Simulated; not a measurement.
**Single-point calculation, with input and output: K3F3 (charge +1)**

System: K3F3 ((KF)3 ring), charge +1, multiplicity 2.
Method: UKS PBE0-D4/def2-SVP.

The geometry comes from this level: r2SCAN-D4/def2-SVP.

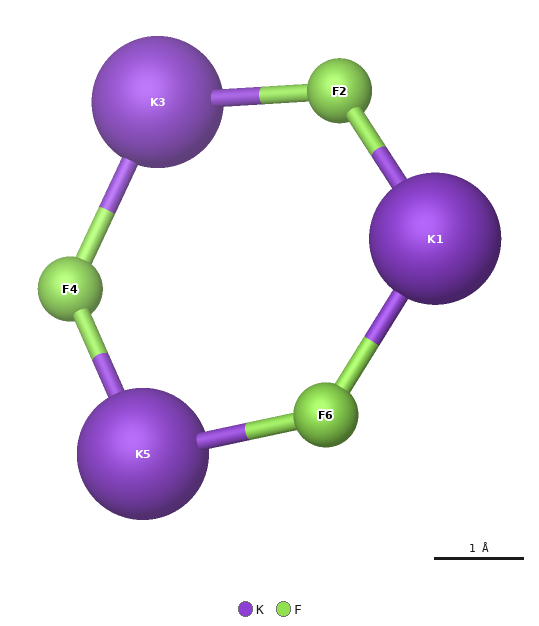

*The structure as given in the input (ball-and-stick view, seen at a tilt; atoms are numbered from 1 in the order of the input). Sticks mark near contacts.*

Bond lengths as drawn: F–K 2.35 Å.

Input
```yaml
crystal:
  periodic: [false, false, false]
  atoms:
    - {symbol: K, position_ang: [-1.698125, -1.173257, 1.293140]}
    - {symbol: F, position_ang: [-0.630971, -2.069518, -0.593393]}
    - {symbol: K, position_ang: [1.013245, -1.073560, -1.937153]}
    - {symbol: F, position_ang: [1.564151, 1.080769, -1.191225]}
    - {symbol: K, position_ang: [0.684813, 2.246785, 0.644054]}
    - {symbol: F, position_ang: [-0.933112, 0.988780, 1.784577]}
basis:
  gaussian: {orbitals: def2-SVP}
total_charge: 1
magnetization: {spin_polarized: true, initial_magnetization: 1}
hamiltonian: {xc: pbe0, dispersion: d4}
output: {orbitals: {seedname: orbitals}}
```

Command:
```bash
dft run in.yaml --threads 4 --pin off --events-out ev --progress --plain --max-ram 3916MiB
```

Output
```
Functional definition: PBE0
  name "PBE0"
  cite "Adamo & Barone, J. Chem. Phys. 110, 6158 (1999) doi:10.1063/1.478522"
  cite "Perdew, Burke & Ernzerhof, Phys. Rev. Lett. 77, 3865 (1996) doi:10.1103/PhysRevLett.77.3865"
  parent pbe
  parameter a = 0.25
  parameter kappa = 0.804
  parameter beta = 0.06672455060314922
  exchange = (1 - a)*pbe_x(kappa = kappa, mu = beta*pi^2/3) + a*exact_x
  correlation = pbe_c(beta = beta)
1074 factors; integrals over basis functions are off by at most 4.7e-4 eV
mean field evaluation 1: about -57071.7609 eV, gradient 7.1e1 eV
mean field evaluation 2: about -57032.4596 eV, gradient 1.3e2 eV
mean field evaluation 4: about -57088.7087 eV, gradient 5.1e0 eV
mean field evaluation 8: about -57088.9169 eV, gradient 7.0e-1 eV
mean field evaluation 16: about -57088.9192 eV, gradient 4.6e-4 eV
mean field evaluation 32: about -57088.9192 eV, gradient 4.0e-5 eV
mean field evaluation 64: about -57088.8477 eV, gradient 3.7e0 eV
mean field -57088.91920011 eV, -2097.9790843448 hartree, gradient 1.7e-6 eV, S^2 0.756577; 6 other end points of the search recorded, 0 dependent functions left out
reference -57088.91928558 eV, -2097.9790874857 hartree; 42, 41 occupied and 72, 73 virtual orbitals, 1074 factors
Total energy: -57088.99639812 eV, -2097.9819213192 hartree
```

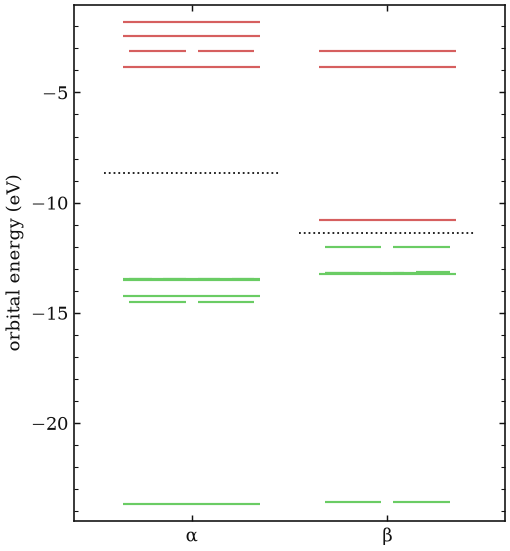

*Orbital energies near the frontier for α and β spins; the dotted line parts filled from empty levels, and levels within 0.02 eV of each other stand side by side.*

α: highest filled −13.46 eV, lowest empty −3.84 eV, 9.62 eV apart; β: highest filled −11.99 eV, lowest empty −10.78 eV, 1.21 eV apart.

Results in brief

| quantity | value |
| --- | --- |
| outcome | converged |
| total energy | −57088.9964 eV |
| mean-field energy | −57088.9193 eV |
| dispersion energy | −0.0771 eV |
| ⟨S²⟩ | 0.757 |
| SCF solution under orbital rotations | stable |
| HOMO (either spin) | −11.99 eV |
| LUMO (either spin) | −10.78 eV |
| hardware | 4 threads of Arm Neoverse V1, 23 GiB of memory available, shared host |
| wall time | 43 s (CPU time 2.7 min) |
| peak memory | 0.54 GiB |
